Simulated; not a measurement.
CH5MgO (charge +1): single-point calculation

CH5MgO, charge +1, computed with RKS r2SCAN-D4/def2-TZVPP.

The geometry comes from this level: PBE0-D4/def2-TZVP.

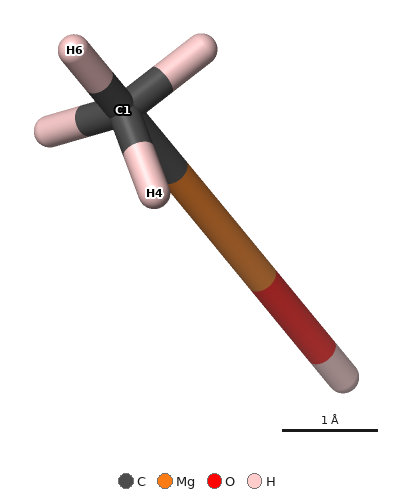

Figure 1. The structure (stick view, seen at a tilt; atoms are numbered from 1 in the order of the input). Sticks mark near contacts.

### Input
```yaml
crystal:
  periodic: [false, false, false]
  atoms:
    - {symbol: C, position_ang: [-1.113328, 1.518679, -0.556056]}
    - {symbol: Mg, position_ang: [0.302528, -0.022539, 0.191344]}
    - {symbol: O, position_ang: [1.394169, -1.205301, 0.760742]}
    - {symbol: H, position_ang: [-1.761568, 0.662234, -0.307722]}
    - {symbol: H, position_ang: [-0.436297, 1.346040, -1.408803]}
    - {symbol: H, position_ang: [-1.808874, 2.275520, -0.922979]}
    - {symbol: H, position_ang: [-0.636485, 1.997714, 0.314880]}
    - {symbol: H, position_ang: [1.996953, -1.865521, 1.080181]}
basis:
  gaussian: {orbitals: def2-TZVPP}
total_charge: 1
hamiltonian: {xc: r2scan, dispersion: d4}
```

Machine: 2 threads of Arm Neoverse V1, 23 GiB of memory available, shared host.

Run as:
```bash
dft run in.yaml --threads 2 --pin off --events-out ev --progress --plain --max-ram 4352MiB
```

### The program's output
```
Functional definition: r2SCAN
  name "r2SCAN"
  cite "Furness, Kaplan, Ning, Perdew & Sun, J. Phys. Chem. Lett. 11, 8208 (2020) doi:10.1021/acs.jpclett.0c02405"
  cite "Furness, Kaplan, Ning, Perdew & Sun, J. Phys. Chem. Lett. 11, 9248 (2020) doi:10.1021/acs.jpclett.0c03077"
  parent r2scan
  parameter k0 = 0.174
  parameter k1 = 0.065
  parameter a1 = 4.9479
  exchange = r2scan_x(k0 = k0, k1 = k1, a1 = a1)
  correlation = r2scan_c
914 factors; their error is unknown
mean field evaluation 1: about -8577.5266 eV, gradient 1.2e2 eV
mean field evaluation 2: about -8450.3879 eV, gradient 1.9e2 eV
mean field evaluation 4: about -8601.2462 eV, gradient 2.7e1 eV
mean field evaluation 8: about -8603.0392 eV, gradient 1.7e-1 eV
mean field evaluation 16: about -8603.0229 eV, gradient 4.6e-5 eV
mean field -8603.02288709 eV, -316.1552597623 hartree, gradient 4.6e-5 eV, S^2 0.000000; 0 other end points of the search recorded, 0 dependent functions left out
reference -8603.02290093 eV, -316.1552602707 hartree; 15, 15 occupied and 149, 149 virtual orbitals, 914 factors
Total energy: -8603.03977984 eV, -316.1558805591 hartree
```

### Key numbers

```json
{"quantity": "outcome", "value": "converged"}
{"quantity": "total energy", "value": "−8603.0398 eV"}
{"quantity": "mean-field energy", "value": "−8603.0229 eV"}
{"quantity": "dispersion energy", "value": "−0.0169 eV"}
{"quantity": "SCF solution under orbital rotations", "value": "stable"}
{"quantity": "wall time", "value": "2.8 s (CPU time 5.1 s)"}
{"quantity": "peak memory", "value": "0.17 GiB"}
```
